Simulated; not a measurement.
# TaHCl (quartet): correlated methods under varied settings at distance Ta1–Cl2 = 2.587 Å

What do other methods and options give for TaHCl (quartet) at this geometry, and how long do they take?

Program: an electronic-structure code, Gaussian basis. Level of theory: the settings change from run to run. These are calculated values, not measurements.

30 further runs of the same task are left out: 7 for a known fault of the program, 1 for a mislabelled method, 16 that didn't finish, 6 set aside as unsound or not needed.

**1. What is computed**

The geometry derives from a PBE0/def2-TZVP stationary point (not a proven minimum). One bond is set to the value named and the two fragments are kept rigid. No spin-orbit coupling is included. Elements past krypton take def2 core potentials.

3 atoms, charge 0, spin multiplicity 4.

Atoms are counted from 1 here; the program's logs count them from 0.

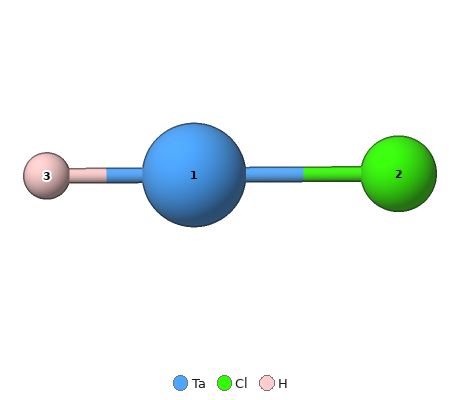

The geometry (tantalum blue, chlorine green, hydrogen pink); atoms are numbered from 1 in the order of the file.

**2. MP2 on ROHF/def2-SVP**

File in.yaml:

```yaml
crystal:
  periodic: [false, false, false]
  atoms:
    - {symbol: Ta, position_ang: [0.000000, 0.000000, 0.241500]}
    - {symbol: Cl, position_ang: [0.000000, 0.000000, -2.345500]}
    - {symbol: H, position_ang: [0.000000, 0.000000, 2.104000]}
basis:
  gaussian: {orbitals: def2-SVP}
magnetization: {spin_polarized: false, initial_magnetization: 3}
correlation: {method: mp2, electrons: valence}
scf: {lower_state_search: off}
output: {forces: true}
```

Command:

```bash
> dft run in.yaml --threads 1 --pin off --events-out ev --progress --plain --max-ram 2393MiB
```

Log:

```text
Functional definition: HF
  name "HF"
  cite "Fock, Z. Phys. 61, 126 (1930) doi:10.1007/BF01340294"
  parent pbe
  exchange = exact_x
  correlation = 0
these checks for a lower state are left out or cut short: starts, cluster_reference, orbital_swaps, neighbouring_geometries, increment
528 factors; integrals over basis functions are off by at most 1.2e-3 eV
mean field evaluation 1: about -14044.9034 eV, gradient 2.0e1 eV
mean field evaluation 2: about -14045.0375 eV, gradient 2.0e1 eV
mean field evaluation 4: about -14047.5117 eV, gradient 1.8e0 eV
mean field evaluation 8: about -14047.5643 eV, gradient 2.4e-1 eV
mean field evaluation 16: about -14047.5647 eV, gradient 4.4e-4 eV
mean field evaluation 32: about -14049.4295 eV, gradient 6.4e-2 eV
mean field -14049.42992339 eV, -516.3070266391 hartree, gradient 2.9e-6 eV, S^2 3.750000; 0 other end points of the search recorded, 0 dependent functions left out
5 core orbitals not correlated: weight in the atoms' cores, before any rotation towards them, 1.000 or more for the frozen orbitals, at most 0.000 for the correlated occupied ones
reference -14049.42992339 eV, -516.3070266391 hartree; 12, 9 occupied and 38, 41 virtual orbitals, 528 factors
second order -8.49414421 eV of doubles, -0.09480213 eV of singles
the calculation of the forces begins
Total energy: -14058.01886973 eV, -516.6226645951 hartree
Atom 0 at     0.000000     0.000000     0.241500 Å, force     0.000000    -0.000000    -2.019450 eV/Å
Atom 1 at     0.000000     0.000000    -2.345500 Å, force     0.000000     0.000000     2.606178 eV/Å
Atom 2 at     0.000000     0.000000     2.104000 Å, force    -0.000000     0.000000    -0.586729 eV/Å
Dipole moment:    -0.000000     0.000000     0.376425 e Å
Checks for a lower state left out: starts, cluster_reference, orbital_swaps, neighbouring_geometries, increment
```

Wall time 1.3 s (1 thread of Arm Neoverse V2, shared host).

**3. MP2 on ROHF/def2-SVP**

Changes to in.yaml since step 2:

```diff
@@ -10,3 +10 @@
 correlation: {method: mp2, electrons: valence}
-scf: {lower_state_search: off}
-output: {forces: true}
```

The command is unchanged.

Log, cut to the lines that bear on the results:

```text
Functional definition: HF
  name "HF"
  cite "Fock, Z. Phys. 61, 126 (1930) doi:10.1007/BF01340294"
  parent pbe
[...]
528 factors; integrals over basis functions are off by at most 1.2e-3 eV
[...]
mean field -14049.42992339 eV, -516.3070266391 hartree, gradient 2.9e-6 eV, S^2 3.750000; 23 other end points of the search recorded, 0 dependent functions left out
[...]
5 core orbitals not correlated: weight in the atoms' cores, before any rotation towards them, 1.000 or more for the frozen orbitals, at most 0.000 for the correlated occupied ones
reference -14049.42992339 eV, -516.3070266391 hartree; 12, 9 occupied and 38, 41 virtual orbitals, 528 factors
second order -8.49414421 eV of doubles, -0.09480213 eV of singles
Total energy: -14058.01886973 eV, -516.6226645951 hartree
```

Wall time 4.9 s (1 thread of Arm Neoverse V2, shared host).

**4. CCSD/def2-SVP**

Changes to in.yaml since step 3:

```diff
@@ -8,3 +8,5 @@
   gaussian: {orbitals: def2-SVP}
-magnetization: {spin_polarized: false, initial_magnetization: 3}
-correlation: {method: mp2, electrons: valence}
+magnetization: {spin_polarized: true, initial_magnetization: 3}
+hamiltonian: {xc: {name: PBE}}
+correlation: {method: ccsd, electrons: outside_noble_gas}
+scf: {lower_state_search: off}
```

The command is unchanged.

Log, cut to the lines that bear on the results:

```text
Functional definition: PBE
  name "PBE"
  cite "Perdew, Burke & Ernzerhof, Phys. Rev. Lett. 77, 3865 (1996) doi:10.1103/PhysRevLett.77.3865"
  parent pbe
[...]
528 factors; integrals over basis functions are off by at most 1.2e-3 eV
[...]
mean field -14079.51086574 eV, -517.4124808808 hartree, gradient 5.7e-7 eV, S^2 3.766498; 0 other end points of the search recorded, 0 dependent functions left out
9 core orbitals not correlated: weight in the atoms' cores, before any rotation towards them, 0.999 or more for the frozen orbitals, at most 0.001 for the correlated occupied ones
reference -14048.57617144 eV, -516.2756518333 hartree; 8, 5 occupied and 38, 41 virtual orbitals, 528 factors
second order -5.94215616 eV of doubles, -0.61585919 eV of singles
cycle   1  -6.40541244 eV  change    1.1e-1 eV  update   1.2e-1
[...]
cycle  14  -6.78519898 eV  change    4.2e-6 eV  update   4.7e-6
Total energy: -14055.36137042 eV, -516.5250032968 hartree
Checks for a lower state left out: stability, starts, cluster_reference, orbital_swaps, neighbouring_geometries, increment
```

Run time: 1.9 s. Hardware: 1 thread of Arm Neoverse V2, shared host.

From the report: ⟨S²⟩ of the determinant 3.766 (pure quartet: 3.75); correlation -6.7852 eV; T1 0.035; largest double amplitude 0.09. The orbitals are Kohn-Sham ones, so correlation energy and T1 don't compare with those on Hartree-Fock orbitals.

**5. CCSD on ROHF/def2-mTZVP**

File in.yaml:

```yaml
crystal:
  periodic: [false, false, false]
  atoms:
    - {symbol: Ta, position_ang: [0.000000, 0.000000, 0.241500]}
    - {symbol: Cl, position_ang: [0.000000, 0.000000, -2.345500]}
    - {symbol: H, position_ang: [0.000000, 0.000000, 2.104000]}
basis:
  gaussian: {orbitals: def2-mTZVP}
magnetization: {spin_polarized: false, initial_magnetization: 3}
correlation: {method: ccsd, electrons: outside_noble_gas, diis_vectors: 1}
```

The command is unchanged.

Log, cut to the lines that bear on the results:

```text
Functional definition: HF
  name "HF"
  cite "Fock, Z. Phys. 61, 126 (1930) doi:10.1007/BF01340294"
  parent pbe
[...]
657 factors; integrals over basis functions are off by at most 3.5e-4 eV
[...]
mean field -14053.41554215 eV, -516.4534954267 hartree, gradient 9.7e-7 eV, S^2 3.750000; 22 other end points of the search recorded, 0 dependent functions left out
[...]
determinant -14053.41554215 eV, -516.4534954267 hartree, with singles and doubles -14059.01771168 eV, -516.6593713598 hartree
determinant -14053.40969735 eV, -516.4532806344 hartree, with singles and doubles -14059.03862906 eV, -516.6601400593 hartree
determinant -14052.93946128 eV, -516.4359997775 hartree, with singles and doubles -14058.55076799 eV, -516.6422114957 hartree
determinant -14052.87466443 eV, -516.4336185371 hartree, with singles and doubles -14058.52126793 eV, -516.6411273884 hartree
[...]
determinant -14053.41554215 eV, -516.4534954267 hartree, with singles and doubles -14059.06946701 eV, -516.6612733332 hartree
determinant -14053.40969735 eV, -516.4532806344 hartree, with singles and doubles -14059.07120662 eV, -516.6613372624 hartree
determinant -14052.93946128 eV, -516.4359997775 hartree, with singles and doubles -14058.58620270 eV, -516.6435136972 hartree
determinant -14052.87466443 eV, -516.4336185371 hartree, with singles and doubles -14058.57333811 eV, -516.6430409321 hartree
9 core orbitals not correlated: weight in the atoms' cores, before any rotation towards them, 0.999 or more for the frozen orbitals, at most 0.000 for the correlated occupied ones
reference -14053.40969735 eV, -516.4532806344 hartree; 8, 5 occupied and 44, 47 virtual orbitals, 657 factors
second order -4.98386284 eV of doubles, -0.01622165 eV of singles
cycle   1  -5.66150846 eV  change    8.1e-7 eV  update   3.2e-6
Total energy: -14059.07120581 eV, -516.6613372327 hartree
```

It took 24 s on 1 thread of Arm Neoverse V2, shared host.

From the report: correlation -5.6615 eV; T1 0.020; largest double amplitude 0.09.

**6. BCCD(T) on UHF/def2-SVP**

File in.yaml:

```yaml
crystal:
  periodic: [false, false, false]
  atoms:
    - {symbol: Ta, position_ang: [0.000000, 0.000000, 0.241500]}
    - {symbol: Cl, position_ang: [0.000000, 0.000000, -2.345500]}
    - {symbol: H, position_ang: [0.000000, 0.000000, 2.104000]}
basis:
  gaussian: {orbitals: def2-SVP}
magnetization: {spin_polarized: true, initial_magnetization: 3}
hamiltonian: {pseudopotentials: {relativity: none}}
correlation: {method: bccd_t, electrons: outside_noble_gas}
```

The command is unchanged.

Log, cut to the lines that bear on the results:

```text
Functional definition: HF
  name "HF"
  cite "Fock, Z. Phys. 61, 126 (1930) doi:10.1007/BF01340294"
  parent pbe
[...]
528 factors; integrals over basis functions are off by at most 1.2e-3 eV
[...]
mean field -14049.56343298 eV, -516.3119330259 hartree, gradient 8.5e-7 eV, S^2 3.762582; 19 other end points of the search recorded, 0 dependent functions left out
determinant -14049.56343298 eV, -516.3119330259 hartree, with singles and doubles -14055.52545392 eV, -516.5310332543 hartree
determinant -14049.55777392 eV, -516.3117250593 hartree, with singles and doubles -14055.54509265 eV, -516.5317549644 hartree
determinant -14049.07282913 eV, -516.2939036669 hartree, with singles and doubles -14054.99605650 eV, -516.5115782578 hartree
determinant -14048.98883011 eV, -516.2908167600 hartree, with singles and doubles -14054.95642787 eV, -516.5101219327 hartree
[...]
determinant -14049.56343298 eV, -516.3119330259 hartree, with singles and doubles -14055.54640049 eV, -516.5318030265 hartree
determinant -14049.55777392 eV, -516.3117250593 hartree, with singles and doubles -14055.55587689 eV, -516.5321512779 hartree
determinant -14049.07282913 eV, -516.2939036669 hartree, with singles and doubles -14055.00441214 eV, -516.5118853220 hartree
9 core orbitals not correlated: weight in the atoms' cores, before any rotation towards them, 0.999 or more for the frozen orbitals, at most 0.000 for the correlated occupied ones
reference -14049.55777392 eV, -516.3117250593 hartree; 8, 5 occupied and 38, 41 virtual orbitals, 528 factors
second order -5.28332211 eV of doubles, -0.00000000 eV of singles
cycle   1  -5.98320672 eV  change    1.5e-2 eV  update   8.4e-3
[...]
cycle  10  -5.98356563 eV  change    1.2e-5 eV  update   8.7e-6
perturbative correction -0.17204821 eV, -0.0063226549 hartree
Total energy: -14055.71338776 eV, -516.5379396953 hartree
```

Wall time 20 s (1 thread of Arm Neoverse V2, shared host).

From the report: ⟨S²⟩ of the determinant 3.762 (pure quartet: 3.75); correlation -6.1556 eV; largest double amplitude 0.08.

**7. CCSD on UHF/def2-SVP**

Changes to in.yaml since step 6:

```diff
@@ -9,3 +9,2 @@
 magnetization: {spin_polarized: true, initial_magnetization: 3}
-hamiltonian: {pseudopotentials: {relativity: none}}
-correlation: {method: bccd_t, electrons: outside_noble_gas}
+correlation: {method: ccsd, electrons: valence}
```

Same command.

Log, cut to the lines that bear on the results:

```text
Functional definition: HF
  name "HF"
  cite "Fock, Z. Phys. 61, 126 (1930) doi:10.1007/BF01340294"
  parent pbe
[...]
528 factors; integrals over basis functions are off by at most 1.2e-3 eV
[...]
mean field -14049.56343298 eV, -516.3119330259 hartree, gradient 8.5e-7 eV, S^2 3.762582; 19 other end points of the search recorded, 0 dependent functions left out
determinant -14049.56343298 eV, -516.3119330259 hartree, with singles and doubles -14058.66163464 eV, -516.6462857700 hartree
determinant -14049.55777392 eV, -516.3117250593 hartree, with singles and doubles -14058.68148125 eV, -516.6470151193 hartree
determinant -14049.07282913 eV, -516.2939036669 hartree, with singles and doubles -14058.11792036 eV, -516.6263046388 hartree
determinant -14048.98883011 eV, -516.2908167600 hartree, with singles and doubles -14058.08352804 eV, -516.6250407441 hartree
[...]
determinant -14048.00047453 eV, -516.2544953622 hartree, with singles and doubles -14056.82829442 eV, -516.5789117597 hartree
determinant -14047.69830547 eV, -516.2433908542 hartree, with singles and doubles -14056.95465891 eV, -516.5835555687 hartree
determinant -14049.56343298 eV, -516.3119330259 hartree, with singles and doubles -14058.67974162 eV, -516.6469511893 hartree
determinant -14049.55777392 eV, -516.3117250593 hartree, with singles and doubles -14058.68614906 eV, -516.6471866583 hartree
5 core orbitals not correlated: weight in the atoms' cores, before any rotation towards them, 1.000 or more for the frozen orbitals, at most 0.000 for the correlated occupied ones
reference -14049.55777392 eV, -516.3117250593 hartree; 12, 9 occupied and 38, 41 virtual orbitals, 528 factors
second order -8.44576650 eV of doubles, -0.00000000 eV of singles
cycle   1  -9.12837700 eV  change   -1.9e-6 eV  update   1.7e-6
Total energy: -14058.68615092 eV, -516.6471867266 hartree
```

Wall time 25 s (1 thread of Arm Neoverse V2, shared host).

From the report: ⟨S²⟩ of the determinant 3.762 (pure quartet: 3.75); correlation -9.1284 eV; T1 0.018; largest double amplitude 0.06.

**8. All runs side by side**

```csv
level,correlated,functions,energy (eV),time
MP2 on ROHF/def2-SVP,valence,55,-14058.0189,1.3 s
MP2 on ROHF/def2-SVP,valence,55,-14058.0189,4.9 s
CCSD/def2-SVP (on PBE orbitals),outside noble gas,55,-14055.3614,1.9 s
CCSD on ROHF/def2-mTZVP,outside noble gas,61,-14059.0712,24 s
BCCD(T) on UHF/def2-SVP,outside noble gas,55,-14055.7134,20 s
CCSD on UHF/def2-SVP,valence,55,-14058.6862,25 s
```

**9. Outcome**

```
quantity                        value
    runs                            6
quickest  MP2 on ROHF/def2-SVP, 1.3 s
 slowest   CCSD on UHF/def2-SVP, 25 s
```

Total energies in different bases, with other cores or another treatment of relativity can't be set against each other. CCSD on UHF/def2-SVP took 19 times as long as MP2 on ROHF/def2-SVP; the jobs differ in more than the method.
